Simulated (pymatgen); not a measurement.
# NaC₃O₃: X-ray and neutron lines compared

NaC₃O₃, orthorhombic, space group Fddd (No. 70), a = 7.925 Å, b = 11.483 Å and c = 14.321 Å. The two patterns below are simulations from the same structure, for Mo Kα radiation (0.7107 Å) and neutrons of 2.41 Å (without magnetic scattering). The axis d doesn’t depend on the wavelength, so lines of the same planes stand at the same place.

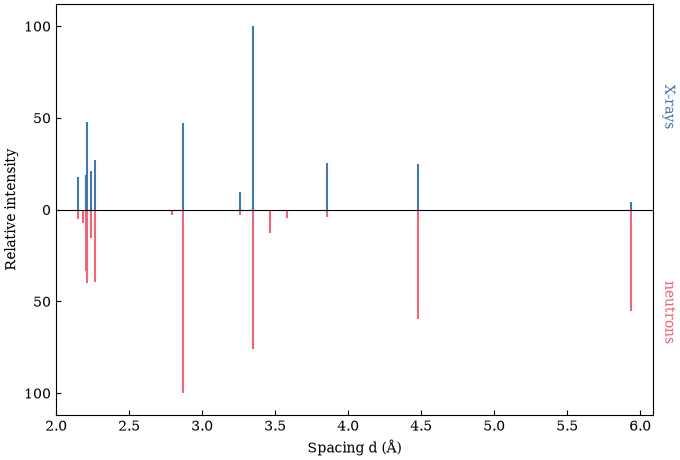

In the range that both cover, (131) (d = 3.351 Å) is the strongest line with X-rays and (040) (d = 2.871 Å) with neutrons. (040) goes from 47 % with X-rays to 100 % with neutrons. X-rays scatter from electrons, so Na with 11 of them outweighs C with 6, and the atoms' scattering falls off towards small d. Neutrons scatter from nuclei, without such a fall-off, and with scattering lengths that have nothing to do with the number of electrons: 3.6 fm for Na, 5.8 fm for O and 6.6 fm for C. The X-ray pattern was computed with B factors of 1.7 to 2.1 Å², the neutron pattern with B factors of 0.7 to 1.0 Å². Both patterns are scaled to their strongest line in the range shown; lines under about 1 % are missing.

Measured cost of the runs behind these results (pymatgen, NaC3O3), all on 1 thread of Arm Neoverse V2, shared host:

| run | wall time |
| --- | --- |
| X-ray powder pattern | 1.1 s |
| neutron powder pattern | 1.1 s |
